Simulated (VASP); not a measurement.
# AlN: density of states

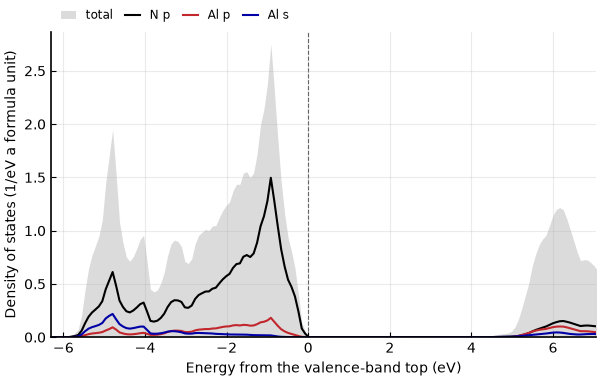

AlN, hexagonal, space group P6₃mc (No. 186); a = 3.130 Å and c = 5.015 Å. Computed with PBE in VASP (10 × 10 × 6 k-points). The cell was relaxed with PBE. Zero is the top of the valence band.

A gap of 4.05 eV parts the filled from the empty states on this mesh. From about −5.8 eV up to zero the filled states follow one another without a break and hold 6 electrons a formula unit; taken together they are mainly N p (about 45 %). The run's other 2 electrons a formula unit lie deeper. PBE as a rule gives too small a gap, so the measured one is probably larger. Just above the gap the states are so sparse that the curve seems empty up to about 4.6 eV. The curves by orbital and the shares of the total count only what lies inside spheres round the atoms; the rest lies between them.

Cost of the run (VASP, SCF and DOS, PBE, AlN, 4 atoms, k-mesh 10×10×6, cutoff 520 eV): 5.2 s of wall time on 4 MPI ranks of AMD EPYC 9R45 (Zen 5), shared host.
